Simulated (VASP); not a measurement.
**Pb (Lead) with PBE: from relaxation to properties**

How well does PBE reproduce what experiment finds for Pb (Lead)? The cell is relaxed first, and properties follow on it. The steps: relaxing cell and atoms (PBE), second relaxation, density, ELF and potential (PBE), bands along the symmetry lines (PBE), density of states (PBE), core-level energies (PBE), field gradients at the nuclei (PBE) and optical spectrum (PBE). The start is a cell from a database of measured crystal structures.

Calculated with VASP 6.6.1; PBE; plane waves and PAW (Pb_d).

The experiments to compare with:

“Use of Cernox thermometers in AC specific heat measurements under pressure” (2019, arxiv:1901.05089) quotes from earlier work for Pb (elemental Pb, literature value): lattice constant a (cubic lattice constant) 4.95 Å [Passing remark in the paper's theory part; literature value without reference or stated …].

## 1. The starting structure

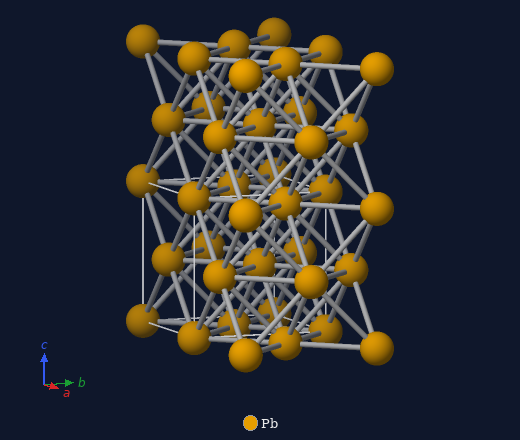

The cell as given, slightly off an axis (lead orange). 2×1×2 cells are drawn. This picture shows the conventional cell, with its axes. Some periodic images of atoms are drawn too.

Coordinates:

```xyz
1
Lattice="0.0000 2.4750 2.4750 2.4750 0.0000 2.4750 2.4750 2.4750 0.0000" Properties=species:S:1:pos:R:3 pbc="T T T"
Pb    0.0000    0.0000    0.0000
```

## 2. Relaxing cell and atoms (PBE)

Properties are meant for the cell that this level of theory prefers, so cell and atoms are relaxed first (ISIF = 3) until forces and stress are small; EDIFFG sets the threshold. PBE, the usual starting point, adds the gradient of the density.

Contents of INCAR:

```
SYSTEM = Pb
PREC = Accurate
ENCUT = 400
EDIFF = 1E-06
NELM = 100
ISMEAR = 1
SIGMA = 0.2
LREAL = .FALSE.
ALGO = Normal
GGA = PE
NBANDS = 13
LORBIT = 11
LWAVE = .FALSE.
LCHARG = .FALSE.
KPAR = 2
IBRION = 2
NSW = 60
ISIF = 3
EDIFFG = -0.01
```

Contents of POSCAR:

```
Pb
1.0
    0.0000000000      2.4750200000      2.4750200000
    2.4750200000      0.0000000000      2.4750200000
    2.4750200000      2.4750200000      0.0000000000
Pb
1
Direct
    0.0000000000      0.0000000000      0.0000000000
```

Contents of KPOINTS:

```
Automatic mesh
0
Gamma
7 7 7
0 0 0
```

PAW data sets: Pb_d (PBE family, release 64).

The run is started by

```sh
$ mpirun -np 2 vasp_std
```

The log of the run:

```text
[banner, memory and clock lines left out]
running    2 mpi-ranks, on    1 nodes
 distrk:  each k-point on    1 cores,    2 groups
 distr:  one band on    1 cores,    1 groups

 POSCAR found type information on POSCAR Pb
 POSCAR found :  1 types and       1 ions
 LDA part: xc-table for (Slater+PW92), standard interpolation
 POSCAR, INCAR and KPOINTS ok, starting setup
 FFT: planning ... GRIDC
 FFT: planning ... GRID_SOFT
 FFT: planning ... GRID
 WAVECAR not read
 entering main loop
       N       E                     dE             d eps       ncg     rms          rms(c)
DAV:   1     0.105262669458E+03    0.10526E+03   -0.61057E+03   525   0.103E+03
DAV:   2     0.135266904931E+01   -0.10391E+03   -0.10071E+03   545   0.292E+02
DAV:   3    -0.346266290187E+01   -0.48153E+01   -0.48047E+01   665   0.706E+01
DAV:   4    -0.356814586296E+01   -0.10548E+00   -0.10546E+00   647   0.110E+01
DAV:   5    -0.357256549652E+01   -0.44196E-02   -0.44195E-02   747   0.201E+00    0.515E-01
DAV:   6    -0.356376895526E+01    0.87965E-02   -0.11647E-02   640   0.194E+00    0.253E-01
DAV:   7    -0.356164329393E+01    0.21257E-02   -0.50767E-03   670   0.117E+00    0.841E-02
DAV:   8    -0.356157666281E+01    0.66631E-04   -0.34886E-04   682   0.292E-01    0.865E-03
DAV:   9    -0.356157561083E+01    0.10520E-05   -0.65003E-06   719   0.402E-02    0.447E-03
DAV:  10    -0.356157447591E+01    0.11349E-05   -0.62621E-07   433   0.690E-03    0.300E-04
DAV:  11    -0.356157452121E+01   -0.45302E-07   -0.60015E-08   395   0.384E-03
   1 F= -.35615745E+01 E0= -.35616079E+01  d E =-.356157E+01
 curvature:   0.00 expect dE= 0.000E+00 dE for cont linesearch  0.000E+00
 trial: gam= 0.00000 g(F)=  0.733E-63 g(S)=  0.409E-01 ort = 0.000E+00 (trialstep = 0.100E+01)
 search vector abs. value=  0.409E-01
 bond charge predicted
       N       E                     dE             d eps       ncg     rms          rms(c)
DAV:   1    -0.451267944999E+01   -0.95110E+00   -0.28001E+01   655   0.113E+02    0.501E+00
DAV:   2    -0.370242663136E+01    0.81025E+00   -0.15727E+00   630   0.235E+01    0.182E+00
DAV:   3    -0.357573603594E+01    0.12669E+00   -0.48496E-01   715   0.125E+01    0.169E-01
DAV:   4    -0.357551508115E+01    0.22095E-03   -0.83069E-03   630   0.989E-01    0.796E-02
DAV:   5    -0.357586657373E+01   -0.35149E-03   -0.35219E-03   585   0.497E-01    0.466E-02
DAV:   6    -0.357563258328E+01    0.23399E-03   -0.48917E-04   620   0.275E-01    0.846E-03
DAV:   7    -0.357563128861E+01    0.12947E-05   -0.26870E-05   650   0.727E-02    0.143E-03
DAV:   8    -0.357563075457E+01    0.53404E-06   -0.66159E-07   433   0.798E-03
   2 F= -.35756308E+01 E0= -.35758594E+01  d E =-.140562E-01
 trial-energy change:   -0.014056  1 .order   -0.014731   -0.040895    0.011433
 step:   0.7677(harm=  0.7815)  dis= 0.00000  next Energy=    -3.576967 (dE=-0.154E-01)
 bond charge predicted
       N       E                     dE             d eps       ncg     rms          rms(c)
DAV:   1    -0.362881787697E+01   -0.53187E-01   -0.13828E+00   670   0.227E+01    0.119E+00
DAV:   2    -0.358326436663E+01    0.45554E-01   -0.79379E-02   620   0.564E+00    0.419E-01
DAV:   3    -0.357680902521E+01    0.64553E-02   -0.23040E-02   701   0.285E+00    0.332E-02
DAV:   4    -0.357683065556E+01   -0.21630E-04   -0.36331E-04   585   0.182E-01    0.184E-02
DAV:   5    -0.357687509038E+01   -0.44435E-04   -0.13794E-04   625   0.882E-02    0.955E-03
DAV:   6    -0.357687083522E+01    0.42552E-05   -0.71313E-06   640   0.399E-02    0.135E-03
DAV:   7    -0.357687002092E+01    0.81430E-06   -0.39020E-07   423   0.577E-03
   3 F= -.35768700E+01 E0= -.35770031E+01  d E =-.152955E-01
 curvature:  -0.39 expect dE=-0.154E-05 dE for cont linesearch -0.154E-05
 trial: gam=-0.00975 g(F)=  0.423E-63 g(S)=  0.397E-05 ort = 0.403E-03 (trialstep = 0.954E+00)
 search vector abs. value=  0.485E-09
 reached required accuracy - stopping structural energy minimisation
```

Run time: 4 s. Hardware: 2 MPI ranks of Intel Xeon 6975P-C (Granite Rapids), shared host; peak memory 0.25 GiB.

The logs omit lines about the potential files and the build; timing stands in the text.

OUTCAR, selected parts (step 2):

```text
ion  position               nearest neighbor table
   1  0.000  0.000  0.000-

  LATTYP: Found a face centered cubic cell.
 ALAT       =     4.9500400000

 Subroutine GETGRP returns: Found 48 space group operations
 (whereof 48 operations were pure point group operations)

The static configuration has the point symmetry O_h .

 Found     20 irreducible k-points:

   k-points           NKPTS =     20   k-points in BZ     NKDIM =     20   number of bands    NBANDS=     13

   dimension x,y,z NGX =    24 NGY =   24 NGZ =   24
   dimension x,y,z NGXF=    48 NGYF=   48 NGZF=   48

   ENCUT  =  400.0 eV  29.40 Ry    5.42 a.u.   5.71  5.71  5.71*2*pi/ulx,y,z

   NELECT =      14.0000    total number of electrons

 k-points in reciprocal lattice and weights: Automatic mesh
   0.00000000  0.00000000  0.00000000       0.003
   0.14285714  0.00000000  0.00000000       0.023
   0.28571429  0.00000000  0.00000000       0.023
   0.42857143  0.00000000  0.00000000       0.023
   0.14285714  0.14285714  0.00000000       0.017
   0.28571429  0.14285714  0.00000000       0.070
   0.42857143  0.14285714  0.00000000       0.070
  -0.42857143  0.14285714  0.00000000       0.070
  -0.28571429  0.14285714  0.00000000       0.070
[...]
-0.42857143  0.42857143  0.14285714       0.070
  -0.28571429  0.42857143  0.14285714       0.070

 average (electrostatic) potential at core
       1 -90.8565

 E-fermi :   6.5436

 k-point     1 :       0.0000    0.0000    0.0000
  band No.  band energies     occupation
    ...
      2     -10.3801      2.00000
      3     -10.3801      2.00000
      4     -10.2628      2.00000
      5     -10.2628      2.00000
      6      -4.7242      2.00000
      7      13.6109      0.00000
      8      13.6109      0.00000
      9      13.6109      0.00000
     10      16.3651      0.00000
     11      17.2441      0.00000
    ...

 k-point     2 :       0.1429    0.0000    0.0000
  band No.  band energies     occupation
    ...
      2     -10.3596      2.00000
      3     -10.3596      2.00000
      4     -10.2608      2.00000
      5     -10.2608      2.00000
      6      -4.3554      2.00000
      7      10.4284     -0.00000
      8      13.2022      0.00000
      9      13.2022      0.00000
     10      15.7159      0.00000
     11      18.7992      0.00000
    ...

 k-point     3 :       0.2857    0.0000    0.0000
  band No.  band energies     occupation
    ...
      3     -10.3525      2.00000
      4     -10.2163      2.00000
      5     -10.2163      2.00000
      6      -3.2741      2.00000
      7       6.3488      2.04439
      8      12.4691      0.00000
      9      12.4691      0.00000
     10      15.3183      0.00000
     11      17.4500      0.00000
     12      18.3432      0.00000
    ...

  Total        0.0052370      0.0052370      0.0052370     -0.0000000      0.0000000      0.0000000
  in kB        0.2609925      0.2609925      0.2609925     -0.0000000      0.0000000      0.0000000
  external PRESSURE =       0.2609925 kB  Pullay stress =       0.0000000 kB

  energy-cutoff  :      400.00
  volume of cell :       32.15
      direct lattice vectors                 reciprocal lattice vectors
     0.000000000  2.523747018  2.523747018    -0.198118114  0.198118114  0.198118114
     2.523747018 -0.000000000  2.523747018     0.198118114 -0.198118114  0.198118114
     2.523747018  2.523747018  0.000000000     0.198118114  0.198118114 -0.198118114

 POSITION                                       TOTAL-FORCE (eV/Angst)
 -----------------------------------------------------------------------------------
      0.00000      0.00000      0.00000         0.000000      0.000000     -0.000000
 -----------------------------------------------------------------------------------
    total drift:                               -0.000000      0.000000      0.000000

  FREE ENERGIE OF THE ION-ELECTRON SYSTEM (eV)
  ---------------------------------------------------
  free  energy   TOTEN  =        -3.5768700209 eV

  energy  without entropy=       -3.5772693440  energy(sigma->0) =       -3.57700313

 reached required accuracy - stopping structural energy minimisation

 total charge
# of ion       s       p       d       tot
------------------------------------------
    1        1.410   0.717   9.806  11.933

[... 3 further parts left out ...]
```

The k-mesh is coarse for a metal. The run keeps the 48 symmetry operations of its start, so it cannot find a distortion of lower symmetry.

The steps of the relaxation:

```
step  energy less that of the first step (eV)  largest force (eV/Å)  pressure (GPa)  volume (Å³)
   1                                   0.0000                0.0000            2.81        30.32
   2                                  -0.0141                0.0000           -0.73        32.72
   3                                  -0.0153                0.0000            0.03        32.15
```

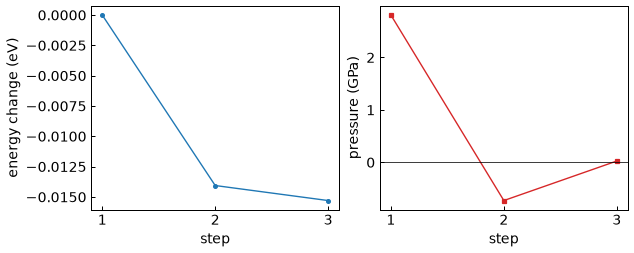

Energy and pressure along the relaxation.

```
conventional cell, symmetrised  before  after  change
                         a (Å)   4.950  5.047  +2.0 %
                         b (Å)   4.950  5.047  +2.0 %
                         c (Å)   4.950  5.047  +2.0 %
              volume (Å³/atom)   30.32  32.15  +6.0 %
```

The relaxed structure:

```
Pb
1.0
     0.00000    2.52375    2.52375
     2.52375    0.00000    2.52375
     2.52375    2.52375    0.00000
Pb
1
Direct
  0.00000 0.00000 0.00000
```

This step gave:

| Quantity | Value |
| --- | --- |
| electrons | 14 |
| bands | 13 |
| irreducible k-points | 20 |
| symmetry operations | 48 |
| free energy (TOTEN) | -3.577 eV |
| energy at zero smearing | -3.577 eV |
| Fermi energy | 6.544 eV |
| pressure | 0.02610 GPa |
| metallic | yes |
| SCF cycles over all ionic steps | 26 |

It ends with forces that vanish by symmetry and a pressure of 0.03 GPa. The volume lies +6.0 % from that of the database's start.

## 3. Second relaxation

A relaxation keeps the plane waves of the cell it began with, so it is repeated from the new cell, on a basis made for it.

INCAR is that of step 2.

Contents of POSCAR:

```
Pb
1.0
    0.0000000000      2.5237470180      2.5237470180
    2.5237470180      0.0000000000      2.5237470180
    2.5237470180      2.5237470180      0.0000000000
Pb
1
Direct
    0.0000000000      0.0000000000      0.0000000000
```

KPOINTS is that of step 2.

The run is started by

```sh
$ mpirun -np 2 vasp_std
```

The log of the run:

```text
[... set-up lines as in an earlier step ...]
 entering main loop
       N       E                     dE             d eps       ncg     rms          rms(c)
DAV:   1     0.100736413576E+03    0.10074E+03   -0.61033E+03   535   0.102E+03
DAV:   2     0.848684054735E+00   -0.99888E+02   -0.97214E+02   525   0.280E+02
DAV:   3    -0.349585139025E+01   -0.43445E+01   -0.43351E+01   673   0.671E+01
DAV:   4    -0.358368871787E+01   -0.87837E-01   -0.87826E-01   639   0.104E+01
DAV:   5    -0.358755112050E+01   -0.38624E-02   -0.38623E-02   724   0.191E+00    0.465E-01
DAV:   6    -0.358010920326E+01    0.74419E-02   -0.11032E-02   650   0.180E+00    0.236E-01
DAV:   7    -0.357852514483E+01    0.15841E-02   -0.50357E-03   675   0.112E+00    0.856E-02
DAV:   8    -0.357853117909E+01   -0.60343E-05   -0.39030E-04   668   0.315E-01    0.103E-02
DAV:   9    -0.357852872711E+01    0.24520E-05   -0.10554E-05   687   0.546E-02    0.470E-03
DAV:  10    -0.357852828923E+01    0.43788E-06   -0.11736E-06   580   0.104E-02
   1 F= -.35785283E+01 E0= -.35786612E+01  d E =-.357853E+01
 curvature:   0.00 expect dE= 0.000E+00 dE for cont linesearch  0.000E+00
 trial: gam= 0.00000 g(F)=  0.000E+00 g(S)=  0.925E-04 ort = 0.000E+00 (trialstep = 0.100E+01)
 search vector abs. value=  0.925E-04
 bond charge predicted
       N       E                     dE             d eps       ncg     rms          rms(c)
DAV:   1    -0.358080950420E+01   -0.22808E-02   -0.61410E-02   685   0.490E+00    0.246E-01
DAV:   2    -0.357885067795E+01    0.19588E-02   -0.34991E-03   640   0.117E+00    0.876E-02
DAV:   3    -0.357856450218E+01    0.28618E-03   -0.10321E-03   724   0.599E-01    0.709E-03
DAV:   4    -0.357856202952E+01    0.24727E-05   -0.16282E-05   615   0.402E-02    0.390E-03
DAV:   5    -0.357855966930E+01    0.23602E-05   -0.63026E-06   645   0.197E-02    0.213E-03
DAV:   6    -0.357855981288E+01   -0.14358E-06   -0.36184E-07   375   0.101E-02
   2 F= -.35785598E+01 E0= -.35787128E+01  d E =-.315236E-04
 trial-energy change:   -0.000032  1 .order   -0.000036   -0.000092    0.000019
 step:   0.7802(harm=  0.8259)  dis= 0.00000  next Energy=    -3.578562 (dE=-0.337E-04)
 reached required accuracy - stopping structural energy minimisation
```

Wall time 2.4 s (2 MPI ranks); peak memory 0.24 GiB.

OUTCAR, selected parts (step 3):

```text
  LATTYP: Found a face centered cubic cell.
 ALAT       =     5.0474940360

The static configuration has the point symmetry O_h .

 Found     20 irreducible k-points:

   ENCUT  =  400.0 eV  29.40 Ry    5.42 a.u.   5.82  5.82  5.82*2*pi/ulx,y,z

   NELECT =      14.0000    total number of electrons

 E-fermi :   6.5047

 k-point     1 :       0.0000    0.0000    0.0000
  band No.  band energies     occupation
    ...
      2     -10.4175      2.00000
      3     -10.4175      2.00000
      4     -10.3016      2.00000
      5     -10.3016      2.00000
      6      -4.7399      2.00000
      7      13.5442      0.00000
      8      13.5442      0.00000
      9      13.5442      0.00000
     10      16.3234      0.00000
     11      17.1600      0.00000
    ...

 k-point     2 :       0.1429    0.0000    0.0000
  band No.  band energies     occupation
    ...
      2     -10.3973      2.00000
      3     -10.3973      2.00000
      4     -10.2997      2.00000
      5     -10.2997      2.00000
      6      -4.3726      2.00000
      7      10.3729     -0.00000
      8      13.1374      0.00000
      9      13.1374      0.00000
     10      15.6652      0.00000
     11      18.7257      0.00000
    ...

  Total       -0.0053288     -0.0053288     -0.0053288     -0.0000000     -0.0000000      0.0000000
  in kB       -0.2645964     -0.2645964     -0.2645964     -0.0000000     -0.0000000      0.0000000
  external PRESSURE =      -0.2645964 kB  Pullay stress =       0.0000000 kB

  energy-cutoff  :      400.00
  volume of cell :       32.27
      direct lattice vectors                 reciprocal lattice vectors
     0.000000000  2.526824979  2.526824979    -0.197876784  0.197876784  0.197876784
     2.526824979 -0.000000000  2.526824979     0.197876784 -0.197876784  0.197876784
     2.526824979  2.526824979  0.000000000     0.197876784  0.197876784 -0.197876784

 POSITION                                       TOTAL-FORCE (eV/Angst)
 -----------------------------------------------------------------------------------
      0.00000      0.00000      0.00000        -0.000000      0.000000     -0.000000
 -----------------------------------------------------------------------------------
    total drift:                                0.000000     -0.000000     -0.000000

  FREE ENERGIE OF THE ION-ELECTRON SYSTEM (eV)
  ---------------------------------------------------
  free  energy   TOTEN  =        -3.5785598129 eV

  energy  without entropy=       -3.5790188410  energy(sigma->0) =       -3.57871282

 total charge
# of ion       s       p       d       tot
------------------------------------------
    1        1.410   0.715   9.806  11.931

[... 6 parts as in an earlier step ...]

[... 5 further parts left out ...]
```

Relaxation path:

```
step  energy less that of the first step (eV)  largest force (eV/Å)  pressure (GPa)  volume (Å³)
   1                                   0.0000                0.0000            0.13        32.15
   2                                   0.0000                0.0000           -0.03        32.27
```

```
conventional cell, symmetrised  before  after  change
                         a (Å)   5.047  5.054  +0.1 %
                         b (Å)   5.047  5.054  +0.1 %
                         c (Å)   5.047  5.054  +0.1 %
              volume (Å³/atom)   32.15  32.27  +0.4 %
```

The relaxed structure:

```
Pb
1.0
     0.00000    2.52682    2.52682
     2.52682    0.00000    2.52682
     2.52682    2.52682    0.00000
Pb
1
Direct
  0.00000 0.00000 0.00000
```

Numbers from this step:

| Property | Result |
| --- | --- |
| free energy (TOTEN) | -3.579 eV |
| energy at zero smearing | -3.579 eV |
| Fermi energy | 6.505 eV |
| pressure | -0.02646 GPa |
| SCF cycles over all ionic steps | 16 |

It ends with forces that vanish by symmetry and a pressure of -0.03 GPa.

(Part 1 of 3 ends here.)

[Lines on the potential files, build, host, timing and source positions are cut from VASP's logs without a mark.]

[Logs are printed without paths, hosts, clocks, repeated set-up lines and the standing remarks that a program may print on its own settings, such as how far it seeks lower states.]

[Hosts, paths, dates, database ids (printed as entryN), source tags and the programs' standing remarks are cut or masked in the printed files.]

[A measured line is paired with the nearest computed mode of its activity, which favours agreement.]

[In band tables of VASP the shares of atoms and orbitals are scaled to a sum of 1 inside the atoms' spheres.]
